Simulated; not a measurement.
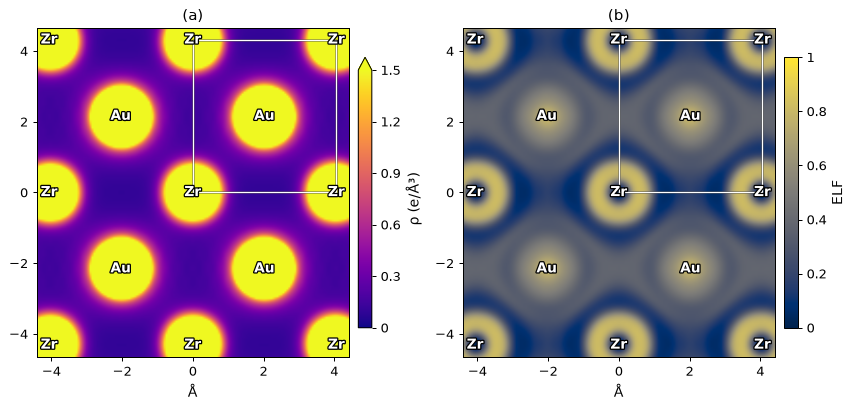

The picture shows: ZrAu. (a) valence pseudo-density; (b) electron localisation function on the (11̄0) plane of the conventional cell.

Space group P4/mmm; a structure from a database of computed crystals, not necessarily the ambient phase; computed without spin polarisation.

Level of theory: DFT PBEsol, scalar-relativistic, plane waves, PAW.

In a PAW calculation such maps are meaningful between the atoms, not at the nuclei.

Question: Read the bonding off the picture.

Answer: Atoms in the plane: Zr and Au.
Zr–Au (2.96 Å): the density is about 0.25 e/Å³ at the midpoint; the ELF is about 0.25 at the midpoint: no shared electron pair shows on this line.
Between the atoms the lowest density in this plane is 0.1 e/Å³.
The features right at Zr and Au lie inside the PAW spheres, where the map follows smoothed inner orbitals and isn't to be read closely.

Question: Does the calculation give a band gap?

Answer: It is gapless in this calculation (a metal or semimetal).

Timing: the PBEsol single point behind this (2 atoms in its input) took 19 s (wall time) on one thread of Arm Neoverse N1. Launch command: `dft run input.yaml --threads 1 --pin off --max-ram 2048MiB --backend cpu --events-out ev --progress --plain --runs-dir out`. The host was shared with other jobs. The program was a development build.
